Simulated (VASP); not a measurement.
# Density of states of CO₂

CO₂ in the tetragonal space group I4̄2d, a = 3.925 Å and c = 5.938 Å. An r²SCAN calculation by VASP (12 × 12 × 12 k-points). The cell was relaxed with r²SCAN. Zero is the top of the valence band.

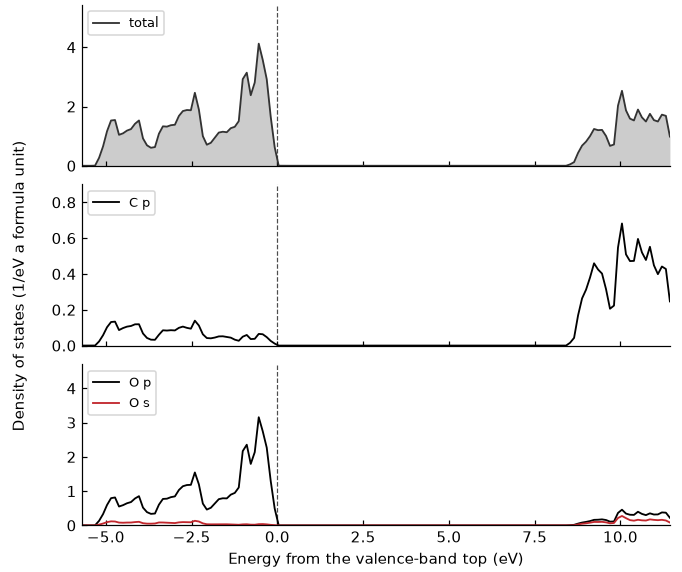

Between 0 and 8.44 eV the mesh has no states: that is the gap. The filled states reach without a break from zero down to about −5.2 eV and hold 8 electrons a formula unit; taken together they are mostly O p (about 65 %). The run's other 8 electrons a formula unit lie deeper. In the first eV above the gap the states are mainly C p (about 35 %). Gaps from r²SCAN tend to fall short of measured ones. The curves by orbital and the shares of the total count only what lies inside spheres round the atoms; the rest lies between them.

Measured cost: 3.8 min on 4 MPI ranks of AMD EPYC 7R43 (Zen 3), shared host (VASP, SCF and DOS, r2SCAN, CO2, 6 atoms, k-mesh 12×12×12, cutoff 520 eV).
